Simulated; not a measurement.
# V_Cl in LiCl: formation energy and charge states

A Cl vacancy (V_Cl) in LiCl (Fm3̄m), in a supercell of 54 atoms, by PBE. Zero on the horizontal axis is the valence edge.

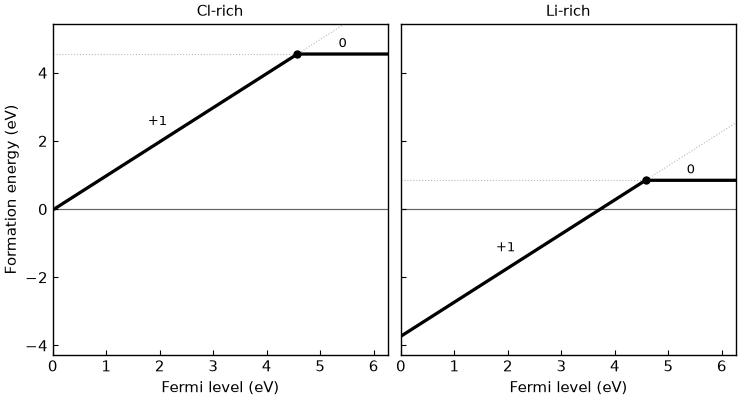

From the valence edge to the conduction edge the lowest charge state goes +1 → 0. The transition level is ε(+1/0) = 4.57 eV, counted from the valence edge. Going from Cl-rich to Li-rich conditions lowers all formation energies by 3.70 eV and leaves the transition levels where they are. Dotted lines continue the other charge states. Under Cl-rich and Li-rich conditions the energy falls below zero for some positions of the Fermi level, where the crystal would take up the defect by itself. Compounds other than the host aren't considered in these limits. Charge states from +1 to 0 were run. The corrections for finite cell size reach 0.04 eV. The gap of 6.26 eV is that of PBE, which is as a rule too small; with a hybrid functional levels can move by an eV or more too.

Unless a measurement is named, the values are calculated.

Measured cost of this study's runs, whether or not they are used above, all on 4 threads of Arm Neoverse V2, shared host:

| run | level | formula | atoms | charge | k-mesh | cutoff | wall time |
| --- | --- | --- | --- | --- | --- | --- | --- |
| relaxation of atoms | PBE, spin-polarised | Li27Cl26 | 53 | 0 | 1×1×1 | 420 eV | 26 s |
| relaxation of atoms | PBE | Li27Cl26 | 53 | +1 | 1×1×1 | 420 eV | 13 s |
| SCF and bands | PBE | LiCl | 2 | 0 | 3×3×3 | 420 eV | 0.44 s |
| SCF and fields at the nuclei, from a saved state | PBE, spin-polarised | Li27Cl26 | 53 | 0 | 2×2×2 | 420 eV | 1.7 min |
| SCF, from a saved state | PBE | Li27Cl26 | 53 | +1 | 2×2×2 | 420 eV | 50 s |
| SCF, from a saved state | PBE, spin-polarised | Li27Cl26 | 53 | 0 | 2×2×2 | 420 eV | 1.7 min |
| SCF and bands | PBE | LiCl | 2 | 0 | 6×6×6 | 420 eV | 0.64 s |
| place-levels (post-processing) | PBE | Li27Cl26 | 53 | 0 | – | – | 0.17 s |

Each time is that of one step. Some steps read the files of earlier runs, which need not all be listed here.
